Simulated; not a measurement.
# Counting the atoms in a cell of CdAg

CdAg, cubic, space group Pm3̄m (No. 221), with a = 3.347 Å. The picture shows the structure after relaxing cell and atoms with r²SCAN.

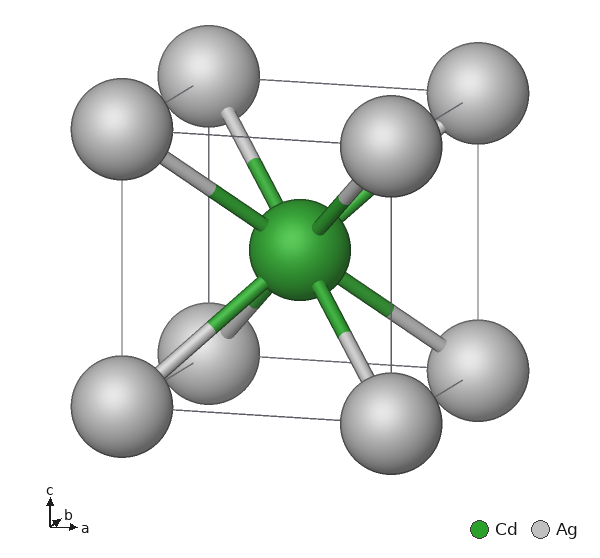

The picture shows more atoms than one cell owns: a corner is shared by eight cells, an edge by four and a face by two. That gives:

| element | place | drawn | share of each | atoms |
| --- | --- | --- | --- | --- |
| Cd | inside | 1 | 1 | 1 |
| Ag | at a corner | 8 | 1/8 | 1 |

So the cell holds 1 Cd and 1 Ag, which is one formula unit of CdAg.

Its volume is 37.48 Å³ and the atoms in it weigh 220.28 u, so the density is 220.28 × 1.6605 / 37.48 = 9.76 g/cm³.

The structure is taken as given: this run doesn't tell whether it is the form that the compound takes at room conditions.

Measured cost: 9.9 s on 4 threads of Arm Neoverse V1, shared host (cell relaxation, r2SCAN, CdAg, 2 atoms, k-mesh 12×12×12, cutoff 500 eV).
